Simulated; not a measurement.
# Structure of BaThO₃

BaThO₃ in the cubic space group Pm3̄m, a = 4.574 Å. This is the relaxed structure, by r²SCAN.

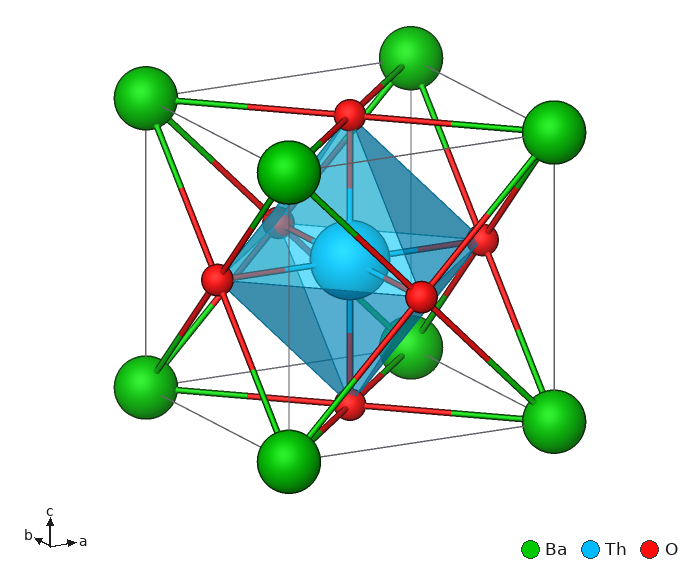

The Th atoms sit inside the shaded polyhedra. The frame is the conventional cell.

Around each Ba lie twelve O, at the corners of a regular cuboctahedron, 3.23 Å away. Each Th has six O neighbours, 2.29 Å away, at the corners of a regular octahedron. The BaO₁₂ cuboctahedra share faces and corners with one another. The ThO₆ octahedra share corners with one another. Each O is bound to four Ba and two Th. The bonds link all atoms into one three-dimensional net.

The conventional cell holds 1 formula unit in 95.7 Å³, which makes a density of 7.24 g/cm³. The structure is taken as given: this run doesn't tell whether it is the form that the compound takes at room conditions.

Measured cost: 8.8 s on 4 threads of Arm Neoverse V1, shared host (cell relaxation, r2SCAN, BaThO3, 5 atoms, k-mesh 6×6×6, cutoff 500 eV).
